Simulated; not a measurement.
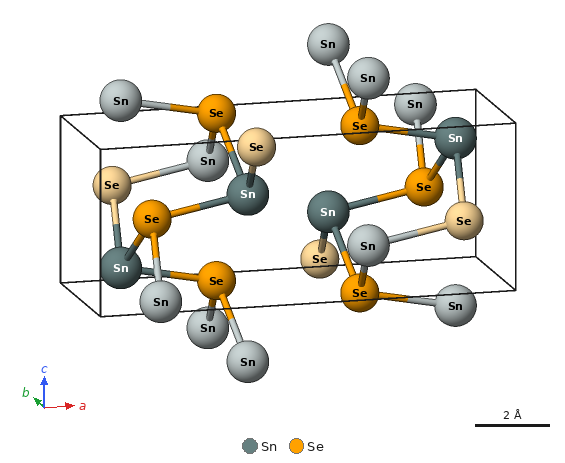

Drawn in the ball-and-stick manner and seen slightly off an axis. The conventional unit cell is outlined; an atom on or near a face, edge or corner is repeated at each equivalent position. Periodic images bonded to atoms of the box are shown as well, in fainter colours.

SnSe, space group Pnma (No. 62), a = 11.739 Å, b = 4.129 Å, c = 4.688 Å, α = 90.00°, β = 90.00°, γ = 90.00°. Source of the structure: a structure listed in the Materials Project. Earlier steps of the study, as a rule a relaxation of our own, may have changed the cell and positions, so they can lie some per cent off the listed ones. A calculation with the program used it as input.

This one geometry was computed with an electronic-structure code (DFT, plane waves, PAW) at three levels of theory: HSE06, PBE and r2SCAN. It was relaxed beforehand with r2SCAN.

Which level gives the highest pressure at this volume, and what does that say about its equilibrium volume?

Answer. Highest: PBE (1.1 GPa), which points to the largest equilibrium volume. Lowest, with the smallest volume: HSE06 (-0.4 GPa) and r2SCAN (0.0 GPa). Levels within 0.5 GPa of each other can't be told apart.

How does the band gap change with the level of theory?

Answer. PBE: a gap of 0.75 eV, indirect; r2SCAN: a gap of 1.04 eV, indirect; HSE06: a gap of 1.20 eV, indirect.

Collect the results in a table.

Answer.
| level | cutoff (eV) | k-mesh of the run's cell | gap (eV) | pressure (GPa) |
| --- | --- | --- | --- | --- |
| HSE06 | 420 | 2×4×4 | 1.20 | -0.4 |
| PBE | 420 | 2×6×6 | 0.75 | 1.1 |
| r2SCAN | 500 | 2×6×6 | 1.04 | 0.0 |

Gaps are taken on the k-mesh or band path of each run.

Wall times with 8 atoms in the input: PBE single point, 12 s on 2 threads; r2SCAN single point, 24 s on 2 threads; HSE06 single point, 66 s on one NVIDIA H100 GPU, with 2 threads. They ran on 2 threads of AMD EPYC 7R13 (Zen 3), plus one NVIDIA H100 GPU for one of the runs. Each time covers all that its run computed. The hosts were shared, and the program was a development build.
